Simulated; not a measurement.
# Image charges in a defect calculation: Te_C in SiC

Te on a C site (Te_C) in SiC (P6₃mc), in a supercell of 108 atoms. The energies are r²SCAN results of an electronic-structure code. The same total energies are turned into formation energies twice: with the image charges screened by the host's static dielectric constant, and with no image correction.

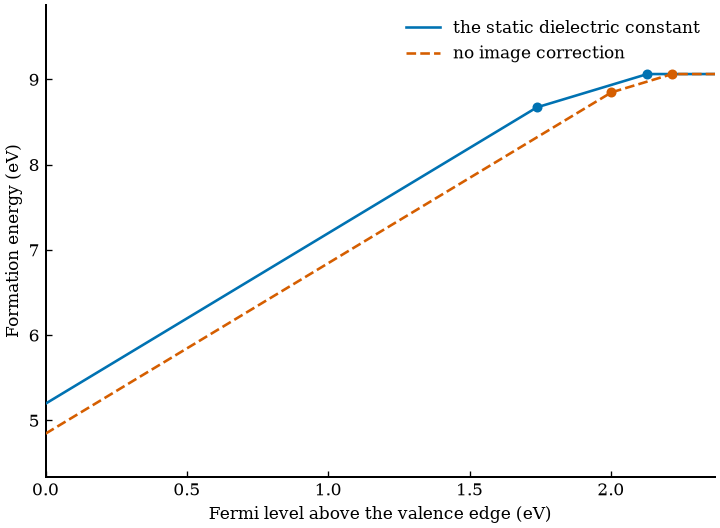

| charge state | static dielectric constant (eV) | no image correction (eV) | difference (eV) |
| --- | --- | --- | --- |
| +2 | 5.20 | 4.84 | −0.35 |
| +1 | 6.93 | 6.85 | −0.09 |
| 0 | 9.06 | 9.06 | 0.00 |

A very large dielectric constant was given, which removes the image correction; the state +2 shifts down by 0.35 eV, while the neutral one stays. ε(+2/+1) moves from 1.74 to 2.00 eV above the valence edge. Energies are for the Fermi level at the valence edge, with pure elements as references.

Wall times in the study that this comes from, which may hold more runs than are used here, all on 4 threads of Arm Neoverse V1, shared host:

| run | level | formula | atoms | charge | k-mesh | cutoff | runs | wall time |
| --- | --- | --- | --- | --- | --- | --- | --- | --- |
| relaxation of atoms | r2SCAN, spin-polarised | Si54TeC53 | 108 | -1 | 1×1×1 | 500 eV | 1 | 14 min |
| relaxation of atoms | r2SCAN | Si54TeC53 | 108 | 0 | 1×1×1 | 500 eV | 1 | 6.3 min |
| relaxation of atoms | r2SCAN, spin-polarised | Si54TeC53 | 108 | +1 | 1×1×1 | 500 eV | 1 | 18 min |
| relaxation of atoms | r2SCAN | Si54TeC53 | 108 | +2 | 1×1×1 | 500 eV | 1 | 3.7 min |
| relaxation of atoms | r2SCAN, spin-polarised | Si54TeC53 | 108 | 0 | 1×1×1 | 500 eV | 1 | 13 min |
| relaxation of atoms and bands | r2SCAN | SiC | 12 | 0 | 3×3×1 | 500 eV | 1 | 65 s |
| SCF and fields at the nuclei, from a saved state | r2SCAN, spin-polarised | Si54TeC53 | 108 | -1 | 2×2×2 | 500 eV | 1 | 12 min |
| SCF, from a saved state | r2SCAN | Si54TeC53 | 108 | 0 | 2×2×2 | 500 eV | 4 | 2.8 to 4 min each |
| SCF and fields at the nuclei, from a saved state | r2SCAN, spin-polarised | Si54TeC53 | 108 | +1 | 2×2×2 | 500 eV | 1 | 9.3 min |
| SCF, from a saved state | r2SCAN | Si54TeC53 | 108 | +2 | 2×2×2 | 500 eV | 1 | 3.5 min |
| SCF and fields at the nuclei, from a saved state | r2SCAN, spin-polarised | Si54TeC53 | 108 | 0 | 2×2×2 | 500 eV | 1 | 9.2 min |
| SCF and bands | r2SCAN | SiC | 12 | 0 | 6×6×2 | 500 eV | 1 | 66 s |
| place-levels (post-processing) | r2SCAN | Si54TeC53 | 108 | 0 | – | – | 1 | 0.74 s |
| place-levels (post-processing) (altered settings) | r2SCAN | Si54TeC53 | 108 | 0 | – | – | 1 | 0.68 s |

Each time is that of one step. Some steps read the files of earlier runs, which need not all be listed here.
